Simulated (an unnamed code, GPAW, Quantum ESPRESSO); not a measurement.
# Monolayer T-CdI2: surface electronic structure, part 3 of 7

Aim: the bands that angle-resolved photoemission would see on monolayer T-CdI2, and the vacuum level.

unnamed code, Quantum ESPRESSO 7.5 and GPAW 26.7.0; DFT, PBEsol, plane-wave PAW, default files, scalar-relativistic (the session's first sound run).

So far, gap on the k-mesh (eV): step 3 (relaxing the atoms, PBEsol) 2.55; step 4 (layer-resolved bands, DOS and potential, PBEsol) 2.55; step 5 (with spin–orbit coupling, PBEsol spin-orbit) 2.24.

### 6. Quantum ESPRESSO: self-consistent run

This step: DFT, PBEsol, plane waves, ultrasoft GBRV pseudopotentials, scalar-relativistic (Quantum ESPRESSO 7.5).

The main run's cell is run in Quantum ESPRESSO, with other potentials, to see which digits hang on the program.

scf.in reads:

```
&control
  calculation = 'scf'
  prefix = 'pes'
  outdir = './tmp'
  pseudo_dir = './pp'
  tprnfor = .true.
/
&system
  ibrav = 0
  nat = 3
  ntyp = 2
  ecutwfc = 40.0
  ecutrho = 200.0
  occupations = 'smearing'
  nbnd = 21
  smearing = 'fd'
  degauss = 0.00147
/
&electrons
  conv_thr = 3e-09
  mixing_beta = 0.3
  electron_maxstep = 120
  mixing_mode = 'local-TF'
/
ATOMIC_SPECIES
I 126.9045 i_pbesol_v1.uspp.F.UPF
Cd 112.4140 cd_pbesol_v1.uspp.F.UPF
CELL_PARAMETERS angstrom
 4.295771197 0.000000000 0.000000000
 -2.147885599 3.720246985 0.000000000
 0.000000000 0.000000000 18.425956176
ATOMIC_POSITIONS crystal
I -0.000000000 0.000000000 0.590211778
Cd 0.333333333 0.666666667 0.500000000
I 0.666666667 0.333333333 0.409788222
K_POINTS automatic
6 6 1 0 0 0
```

Command:

```
OMP_NUM_THREADS=1 mpirun -n 8 pw.x -nk 4 -in scf.in > scf.out
```

The log of the run:

```text
Program PWSCF v.7.5 starts

     This program is part of the open-source Quantum ESPRESSO suite
     for quantum simulation of materials; please cite
         "P. Giannozzi et al., J. Phys.:Condens. Matter 21 395502 (2009);
         "P. Giannozzi et al., J. Phys.:Condens. Matter 29 465901 (2017);
         "P. Giannozzi et al., J. Chem. Phys. 152 154105 (2020);
          URL
     in publications or presentations arising from this work. More details at

     Parallel version (MPI & OpenMP), running on       8 processor cores
     Number of MPI processes:                 8
     Threads/MPI process:                     1

     MPI processes distributed on     1 nodes
     211459 MiB available memory on the printing compute node when the environment starts

     Current dimensions of program PWSCF are:
     Max number of different atomic species (ntypx) = 10
     Max number of k-points (npk) =  40000
     Max angular momentum in pseudopotentials (lmaxx) =  4
     Message from routine setup:
     using ibrav=0 with symmetry is DISCOURAGED, use correct ibrav instead

     K-points division:     npool     =       4
     R & G space division:  proc/nbgrp/npool/nimage =       2
     Subspace diagonalization in iterative solution of the eigenvalue problem:
     a serial algorithm will be used

     Parallelization info
     --------------------
     sticks:   dense  smooth     PW     G-vecs:    dense   smooth      PW
     Min         456     366    105                47526    33968    5377
     Max         457     367    106                47539    33973    5384
     Sum         913     733    211                95065    67941   10761

     Using Slab Decomposition

     bravais-lattice index     =            0
     lattice parameter (alat)  =       8.1178  a.u.
     unit-cell volume          =    1987.1907 (a.u.)^3
     number of atoms/cell      =            3
     number of atomic types    =            2
     number of electrons       =        26.00
     number of Kohn-Sham states=           21
     kinetic-energy cutoff     =      40.0000  Ry
     charge density cutoff     =     200.0000  Ry
     scf convergence threshold =      3.0E-09
     mixing beta               =       0.3000
     number of iterations used =            8  local-TF  mixing
     Exchange-correlation= SLA  PW   PSX  PSC
                           (   1   4  10   8   0   0   0)

     celldm(1)=   8.117831  celldm(2)=   0.000000  celldm(3)=   0.000000
     celldm(4)=   0.000000  celldm(5)=   0.000000  celldm(6)=   0.000000

     crystal axes: (cart. coord. in units of alat)
               a(1) = (   1.000000   0.000000   0.000000 )
               a(2) = (  -0.500000   0.866025   0.000000 )
               a(3) = (   0.000000   0.000000   4.289324 )

     reciprocal axes: (cart. coord. in units 2 pi/alat)
               b(1) = (  1.000000  0.577350 -0.000000 )
               b(2) = (  0.000000  1.154701  0.000000 )
               b(3) = (  0.000000 -0.000000  0.233137 )

     PseudoPot. # 1 for I  read from file:
     ./pp/i_pbesol_v1.uspp.F.UPF
     Pseudo is Ultrasoft + core correction, Zval =  7.0
     Generated by new atomic code, or converted to UPF format
     Using radial grid of  893 points,  6 beta functions with:
                l(1) =   0
                l(2) =   0
                l(3) =   1
                l(4) =   1
                l(5) =   2
                l(6) =   2
     Q(r) pseudized with  8 coefficients,  rinner =    1.500   1.500   1.500
                                                       1.500   1.500

     PseudoPot. # 2 for Cd read from file:
     ./pp/cd_pbesol_v1.uspp.F.UPF
     Pseudo is Ultrasoft + core correction, Zval = 12.0
     Generated by new atomic code, or converted to UPF format
     Using radial grid of  889 points,  6 beta functions with:
                l(1) =   0
                l(2) =   0
                l(3) =   1
                l(4) =   1
                l(5) =   2
                l(6) =   2
     Q(r) pseudized with  6 coefficients,  rinner =    1.000   1.000   1.000
                                                       1.000   1.000

     atomic species   valence    mass     pseudopotential
     I                 7.00   126.90450     I ( 1.00)
     Cd               12.00   112.41400     Cd( 1.00)

     12 Sym. Ops., with inversion, found ( 6 have fractional translation)

   Cartesian axes

     site n.     atom                  positions (alat units)
         1        I      tau(   1) = (   0.0000000   0.0000000   2.5316098  )
         2        Cd     tau(   2) = (  -0.0000000   0.5773503   2.1446622  )
         3        I      tau(   3) = (   0.5000000   0.2886751   1.7577146  )

     number of k points=     7  Fermi-Dirac smearing, width (Ry)=  0.0015
                       cart. coord. in units 2pi/alat
        k(    1) = (   0.0000000   0.0000000   0.0000000), wk =   0.0555556
        k(    2) = (   0.0000000   0.1924501   0.0000000), wk =   0.3333333
        k(    3) = (   0.0000000   0.3849002   0.0000000), wk =   0.3333333
        k(    4) = (   0.0000000  -0.5773503   0.0000000), wk =   0.1666667
        k(    5) = (   0.1666667   0.2886751   0.0000000), wk =   0.3333333
        k(    6) = (   0.1666667   0.4811252   0.0000000), wk =   0.6666667
        k(    7) = (   0.3333333   0.5773503   0.0000000), wk =   0.1111111

     Dense  grid:    95065 G-vectors     FFT dimensions: (  45,  45, 160)

     Smooth grid:    67941 G-vectors     FFT dimensions: (  36,  36, 144)

     Check: negative core charge=   -0.000002

     Initial potential from superposition of free atoms

     starting charge      25.4998, renormalised to      26.0000

     negative rho (up, down):  1.953E-02 0.000E+00
     Starting wfcs are   17 randomized atomic wfcs +    4 random wfcs

     Self-consistent Calculation

     iteration #  1     ecut=    40.00 Ry     beta= 0.30
     Davidson diagonalization with overlap
     ethr =  1.00E-02,  avg # of iterations =  8.7

     Threshold (ethr) on eigenvalues was too large:
     Diagonalizing with lowered threshold

     Davidson diagonalization with overlap
     ethr =  9.87E-05,  avg # of iterations =  5.9

     negative rho (up, down):  1.901E-02 0.000E+00

     total energy              =    -244.86606765 Ry
     estimated scf accuracy    <       0.02822448 Ry

     iteration #  2     ecut=    40.00 Ry     beta= 0.30
     Davidson diagonalization with overlap
     ethr =  1.09E-04,  avg # of iterations =  1.0

     negative rho (up, down):  1.835E-02 0.000E+00

     total energy              =    -244.85831491 Ry
     estimated scf accuracy    <       0.01787701 Ry

     iteration #  3     ecut=    40.00 Ry     beta= 0.30
     Davidson diagonalization with overlap
     ethr =  6.88E-05,  avg # of iterations =  3.1

     negative rho (up, down):  1.879E-02 0.000E+00

     total energy              =    -244.86120259 Ry
     estimated scf accuracy    <       0.00053808 Ry

     iteration #  4     ecut=    40.00 Ry     beta= 0.30
     Davidson diagonalization with overlap
     ethr =  2.07E-06,  avg # of iterations =  7.4

     negative rho (up, down):  1.929E-02 0.000E+00

     total energy              =    -244.86120148 Ry
     estimated scf accuracy    <       0.00020353 Ry

     iteration #  5     ecut=    40.00 Ry     beta= 0.30
     Davidson diagonalization with overlap
     ethr =  7.83E-07,  avg # of iterations =  2.9

     negative rho (up, down):  1.924E-02 0.000E+00

     total energy              =    -244.86121990 Ry
     estimated scf accuracy    <       0.00005116 Ry

     iteration #  6     ecut=    40.00 Ry     beta= 0.30
     Davidson diagonalization with overlap
     ethr =  1.97E-07,  avg # of iterations =  1.6

     negative rho (up, down):  1.895E-02 0.000E+00

     total energy              =    -244.86122304 Ry
     estimated scf accuracy    <       0.00003789 Ry

     iteration #  7     ecut=    40.00 Ry     beta= 0.30
     Davidson diagonalization with overlap
     ethr =  1.46E-07,  avg # of iterations =  2.0

     negative rho (up, down):  1.897E-02 0.000E+00

     total energy              =    -244.86122772 Ry
     estimated scf accuracy    <       0.00001614 Ry

     iteration #  8     ecut=    40.00 Ry     beta= 0.30
     Davidson diagonalization with overlap
     ethr =  6.21E-08,  avg # of iterations =  1.3

     negative rho (up, down):  1.932E-02 0.000E+00

     total energy              =    -244.86122313 Ry
     estimated scf accuracy    <       0.00001353 Ry

     iteration #  9     ecut=    40.00 Ry     beta= 0.30
     Davidson diagonalization with overlap
     ethr =  5.21E-08,  avg # of iterations =  2.0

     negative rho (up, down):  1.925E-02 0.000E+00

     total energy              =    -244.86122579 Ry
     estimated scf accuracy    <       0.00000072 Ry

     iteration # 10     ecut=    40.00 Ry     beta= 0.30
     Davidson diagonalization with overlap
     ethr =  2.78E-09,  avg # of iterations =  4.4

     negative rho (up, down):  1.927E-02 0.000E+00

     total energy              =    -244.86122631 Ry
     estimated scf accuracy    <       0.00000012 Ry

     iteration # 11     ecut=    40.00 Ry     beta= 0.30
     Davidson diagonalization with overlap
     ethr =  4.62E-10,  avg # of iterations =  2.6

     negative rho (up, down):  1.927E-02 0.000E+00

     total energy              =    -244.86122630 Ry
     estimated scf accuracy    <       0.00000002 Ry

     iteration # 12     ecut=    40.00 Ry     beta= 0.30
     Davidson diagonalization with overlap
     ethr =  9.04E-11,  avg # of iterations =  2.9

     negative rho (up, down):  1.928E-02 0.000E+00

     total energy              =    -244.86122630 Ry
     estimated scf accuracy    <          3.1E-09 Ry

     iteration # 13     ecut=    40.00 Ry     beta= 0.30
     Davidson diagonalization with overlap
     ethr =  1.18E-11,  avg # of iterations =  3.1

     negative rho (up, down):  1.929E-02 0.000E+00

     End of self-consistent calculation

          k = 0.0000 0.0000 0.0000 (  8489 PWs)   bands (ev):

   -14.6244 -14.0619 -10.1058 -10.1058  -9.9708  -9.8927  -9.8927  -5.8601
    -3.3642  -3.0114  -3.0114  -2.7038  -2.7038   0.1615   1.6721   3.0723
     3.3125   3.4648   3.4648   4.1668   5.2940

          k = 0.0000 0.1925 0.0000 (  8454 PWs)   bands (ev):

   -14.5016 -14.0392 -10.0868 -10.0425  -9.9456  -9.8991  -9.8881  -5.8837
    -3.9589  -3.3648  -3.3450  -3.2500  -2.6889   0.6658   2.3375   3.0450
     3.4610   3.6301   3.8947   4.6504   4.9888

          k = 0.0000 0.3849 0.0000 (  8504 PWs)   bands (ev):

   -14.2254 -14.0005 -10.0664  -9.9767  -9.8924  -9.8584  -9.8297  -6.1999
    -5.0741  -4.0403  -3.8765  -3.0749  -2.7793   0.2233   2.5026   3.5999
     4.1451   4.3201   4.4272   4.7924   5.2403

          k = 0.0000-0.5774 0.0000 (  8506 PWs)   bands (ev):

   -14.0403 -14.0130 -10.0647  -9.9874  -9.8772  -9.8331  -9.7246  -6.5031
    -5.5250  -4.0945  -4.0922  -3.0287  -2.8346  -0.1577   2.4209   3.7190
     3.8265   4.3205   5.5504   5.5578   5.8271

          k = 0.1667 0.2887 0.0000 (  8470 PWs)   bands (ev):

   -14.3011 -14.0075 -10.0591  -9.9627  -9.9177  -9.8799  -9.8685  -6.0494
    -4.6007  -4.3668  -3.5003  -3.1940  -2.9506   0.7112   3.1279   3.1923
     3.7359   4.1249   4.4642   4.7838   5.0143

          k = 0.1667 0.4811 0.0000 (  8490 PWs)   bands (ev):

   -14.0684 -13.9873 -10.0223  -9.9563  -9.8822  -9.8493  -9.7827  -6.3878
    -5.2660  -4.5629  -4.1068  -3.2383  -2.9531   0.3829   3.1949   3.6586
     4.1744   4.3360   5.0063   5.6009   5.8327

          k = 0.3333 0.5774 0.0000 (  8496 PWs)   bands (ev):

   -13.9841 -13.9841  -9.9318  -9.9318  -9.8652  -9.8501  -9.8501  -6.4134
    -5.0018  -5.0018  -4.6316  -3.1569  -3.1569   0.5726   3.6432   3.6432
     4.9917   5.1073   5.5656   5.6465   5.6465

     the Fermi energy is    -1.7887 ev

!    total energy              =    -244.86122630 Ry
     estimated scf accuracy    <          5.6E-10 Ry
     smearing contrib. (-TS)   =       0.00000000 Ry
     internal energy E=F+TS    =    -244.86122630 Ry

     The total energy is F=E-TS. E is the sum of the following terms:
     one-electron contribution =    -517.17576261 Ry
     hartree contribution      =     268.86003884 Ry
     xc contribution           =    -134.80152593 Ry
     ewald contribution        =     138.25602341 Ry

     convergence has been achieved in  13 iterations

     negative rho (up, down):  1.929E-02 0.000E+00

     Forces acting on atoms (cartesian axes, Ry/au):

     atom    1 type  1   force =     0.00000000   -0.00000000    0.00205821
     atom    2 type  2   force =     0.00000000    0.00000000    0.00000000
     atom    3 type  1   force =     0.00000000    0.00000000   -0.00205821

     Total force =     0.002911     Total SCF correction =     0.000014

     XML data file, charge density, pseudopotentials, collected wavefunctions

     Called by init_run:

     Called by electrons:

     Called by c_bands:

     Called by *egterg:

     Called by h_psi:

     General routines

     Parallel routines

=------------------------------------------------------------------------------=
   JOB DONE.
=------------------------------------------------------------------------------=
```

This step gave:

```
free energy       : -3331.5067 eV
Fermi energy      : -1.789 eV
gap on the k-mesh : 2.531 eV
```

### 7. Quantum ESPRESSO: planar potential

pp.x writes the bare plus Hartree potential and average.x takes its planar mean, whose flat part in the vacuum is the vacuum level.

pp.in reads:

```
&inputpp
  prefix = 'pes'
  outdir = './tmp'
  filplot = 'v.dat'
  plot_num = 11
/
```

average.in reads:

```
1
v.dat
1.0
400
3
3.779
```

Command:

```
OMP_NUM_THREADS=1 pp.x -in pp.in > pp.out
OMP_NUM_THREADS=1 average.x < average.in > average.out
```

The log of the run:

```text
[banner, memory and clock lines left out]
Program POST-PROC v.7.5 starts

          URL

     ./tmp/pes.save/

     IMPORTANT: XC functional enforced from input :
     Exchange-correlation= PBESOL
                           (   1   4  10   8   0   0   0)
     Any further DFT definition will be discarded
     Please, verify this is what you really want

     G-vector sticks info

     Check: negative core charge=   -0.000002

     negative rho (up, down):  1.929E-02 0.000E+00

     Calling punch_plot, plot_num =  11
     Writing data to file  v.dat
     Message from routine chdens:
     namelist plot not found or invalid, exiting
```

Numbers from this step:

- ionisation potential, upper face: 6.423 eV
- upper vacuum level less the lowest empty level (Kohn–Sham affinity): 3.892 eV
- ionisation potential, lower face: 6.423 eV

From the valence-band maximum. The planar mean, electrostatic potential by z:

```csv
z (Å),"planar mean, electrostatic potential (eV)"
0,6.42
1,6.42
2,6.42
3,6.42
4,6.42
5,6.40
6,5.91
7,-2.99
8,-6.05
9,-3.29
10,-1.61
11,-9.16
12,4.62
13,6.33
14,6.42
15,6.42
16,6.42
17,6.42
18,6.42
```

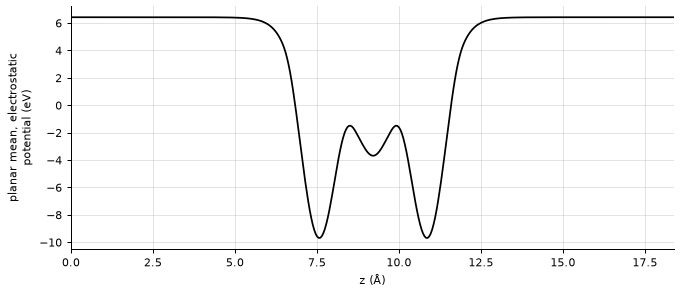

Planar mean, electrostatic potential against z.

(Part 3 of 7 ends here.)

[Logs are printed without paths, hosts, clocks, repeated set-up lines and the standing remarks that a program may print on its own settings, such as how far it seeks lower states.]

[Hosts, paths, dates, database ids (printed as entryN), source tags and the programs' standing remarks are cut or masked in the printed files.]

[Maps of the electrostatic potential energy from the unnamed code leave out the sawtooth potential of an applied field or a dipole correction, so their vacuum need not be flat; work functions include it.]
